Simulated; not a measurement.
# ZrC: reflectivity from infrared to ultraviolet

ZrC, cubic, space group Fm3̄m (No. 225), with a = 4.730 Å. The response was computed with r²SCAN, from independent transitions between the bands, on a mesh of 14 × 14 × 14 k-points. The carriers enter as a Drude term with a damping of 0.10 eV, which is set by hand.

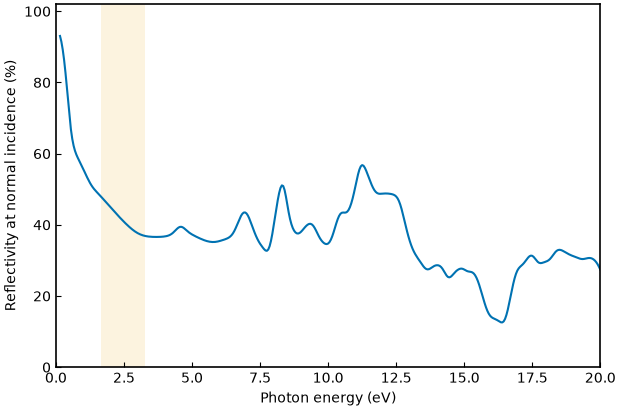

At 0.5 eV the metal reflects 70 % of the light. Within the visible range (shaded) the value runs between 37 and 48 %. Reflectivity falls under one half at 1.4 eV. The carriers alone would have a plasma energy of 3.4 eV; transitions between bands shape the curve as well.

Local fields are left out.

Run time: 48 s on 2 threads of Arm Neoverse V2, shared host (SCF and optical response, r2SCAN, ZrC, 2 atoms, k-mesh 11×11×11, cutoff 500 eV, dense mesh 14×14×14).
